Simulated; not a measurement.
# The refractive index n and extinction coefficient k of CaS

Oldhamite (CaS), cubic, space group Fm3̄m (No. 225), a = 5.634 Å. The run used PBEsol, for independent particles, on a mesh of 10 × 10 × 10 k-points with the bands interpolated in between, with Gaussian lines of 0.17 eV full width. The curves follow from the dielectric function.

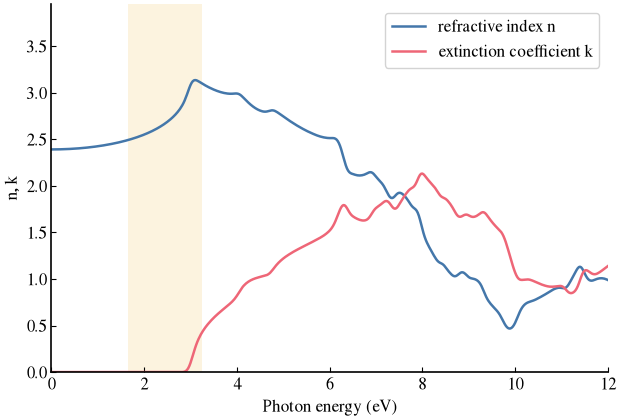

Far below the gap n is 2.39, and at 2 eV it has grown to 2.55. The smallest vertical gap is 3.00 eV. n is largest at 3.1 eV, with 3.14. k, which sets how fast the wave dies away, is largest at 8.0 eV (2.13). Visible light is shaded.

Excitons are missing, so measured absorption is stronger near its onset. Local fields are left out too. The smallest gap of all, 2.16 eV, is indirect; the weak absorption that sets in there needs phonons and is missing here. PBEsol as a rule gives too small gaps, so direct absorption probably starts at a higher energy in the real crystal.

Unless a measurement is named, the values are calculated.

Run time: 4.3 s on 4 threads of Arm Neoverse V2, shared host (SCF, optical response and bands, PBEsol, CaS, 2 atoms, k-mesh 7×7×7, cutoff 420 eV, dense mesh 10×10×10).
